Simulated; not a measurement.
System: Se, space group Im-3m (No. 229).

Input of the run:
```
crystal:
  lattice:
    - [-1.6903301878, 1.6903301878, 1.6903301878]
    - [1.6903301878, -1.6903301878, 1.6903301878]
    - [1.6903301878, 1.6903301878, -1.6903301878]
  atoms:
    - { symbol: Se, position: [0.0, 0.0, 0.0] }
basis:
  ecutwfc: 420
kpoints:
  mp_grid: { grid: [20, 20, 20] }
hamiltonian:
  xc: pbesol
scf:
  occupations: { method: fermi_dirac, width: 0.15 }
output:
  forces: true
  stress: true
  eigenvalues: true
elastic:
  mode: relaxed_ion
  amplitude: 0.005
```

Command:
```bash
dft run input.yaml --threads 1 --pin off --max-ram 4096MiB --backend cpu --events-out ev --progress --plain --runs-dir out
```

Calculation: elastic stress-strain coefficients at zero temperature from small strains of the given cell, Voigt order xx yy zz yz xz xy, Cartesian axes of the cell vectors; plane waves with PAW datasets, Γ-centred k mesh. Level: PBEsol, no spin polarisation.

```tsv
setting	value
wave cutoff	420 eV
k mesh	20×20×20
occupations	Fermi–Dirac
smearing width	0.15 eV
ions	relaxed
strain amplitude	0.005
```

Describe the result: the stiffness matrix in Voigt order.

Its least eigenvalue is negative (−26.4 GPa), so the crystal is mechanically unstable; C44 is negative.

Stiffness matrix C (GPa), Voigt order:
```tsv
	xx	yy	zz	yz	xz	xy
xx	135.8	59.6	59.6	0.0	0.0	0.0
yy	59.6	135.8	59.6	0.0	0.0	0.0
zz	59.6	59.6	135.8	0.0	0.0	0.0
yz	0.0	0.0	0.0	-26.4	0.0	0.0
xz	0.0	0.0	0.0	0.0	-26.4	0.0
xy	0.0	0.0	0.0	0.0	0.0	-26.4
```

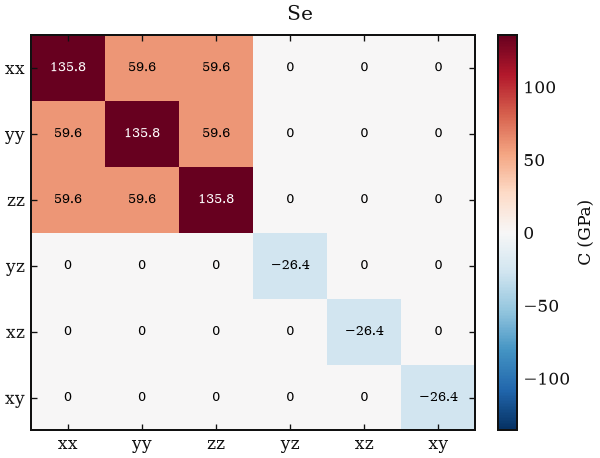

Limits of the calculation: metal sensitive to the k mesh.

Time and hardware: the PBEsol elastic-constant run behind this took 95 s of wall time on one thread of Arm Neoverse V1, with a peak memory of 0.55 GiB. The host was shared, so the time is rough. The program was a development build.
